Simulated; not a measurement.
# As₂O₃: crystal structure

Arsenolite (As₂O₃) (space group Fd3̄m, No. 227), a = 11.000 Å. This is the relaxed structure, by PBE with D4 dispersion.

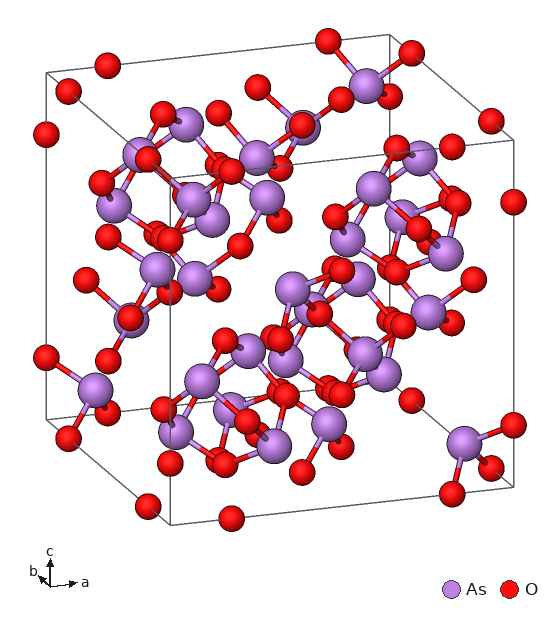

Thin lines mark the conventional cell.

## Read from the plot

1. How many O atoms surround each As, and how far away?
2. And seen from O: to which atoms is it bound?
3. Which formula do these two numbers give?

## Answers

1. Three O, 1.82 Å away.
2. To two As.
3. Each As has 3 bonds to O and each O has 2 to As, so there are 3/2 O for each As: As₂O₃.

Measured cost: 43 s on 8 threads of Arm Neoverse V1, shared host (cell relaxation, PBE+D4, As2O3, 20 atoms, k-mesh 4×4×4, cutoff 420 eV).
